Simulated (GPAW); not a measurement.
# Match the bands to the compounds

AlP and AlAs in one structure type (F4̄3m), both computed with PBE in GPAW. They differ in one element alone, P and As, which stand in one column of the periodic table. Each panel has its zero at its own valence-band top.

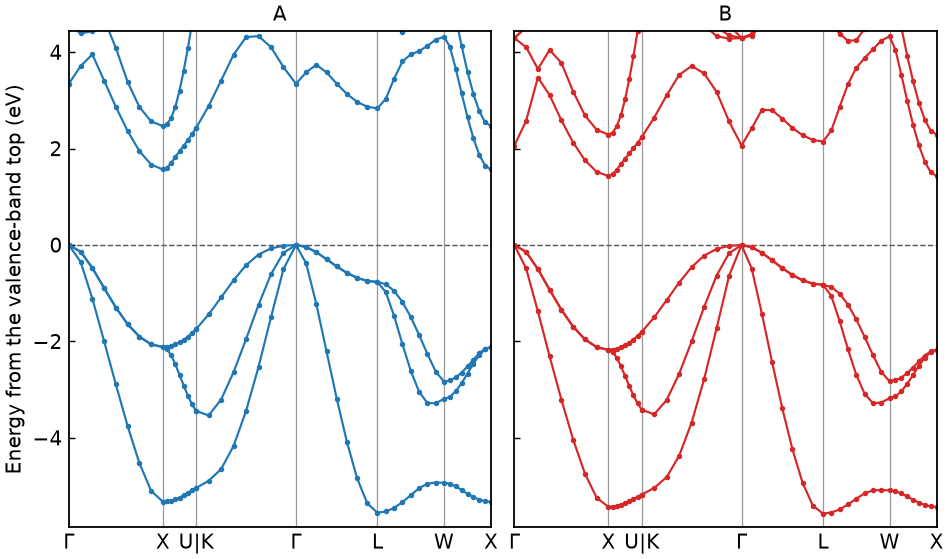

**Which panel shows which compound? The gap falls down the column in these runs.**

A is AlP and B is AlAs.

| compound | a (Å) | gap on the path (eV) | kind | valence top | conduction bottom |
| --- | --- | --- | --- | --- | --- |
| AlP | 5.45 | 1.57 | indirect | Γ | X |
| AlAs | 5.66 | 1.43 | indirect | Γ | X |

Both gaps are indirect on this path. Spin–orbit coupling is left out, which matters most for the heaviest of them.

Wall times in the study that this comes from, which may hold more runs than are used here (GPAW, PBE, 2 atoms, cutoff 450 eV), all on 4 MPI ranks of Arm Neoverse V1, shared host:

| run | formula | k-mesh | wall time |
| --- | --- | --- | --- |
| SCF | AlP | 8×8×8 | 4.4 s |
| bands | AlP | – | 4.7 s |
| SCF | AlAs | 8×8×8 | 4.2 s |
| bands | AlAs | – | 4.4 s |

Each time is that of one step. Some steps read the files of earlier runs, which need not all be listed here.
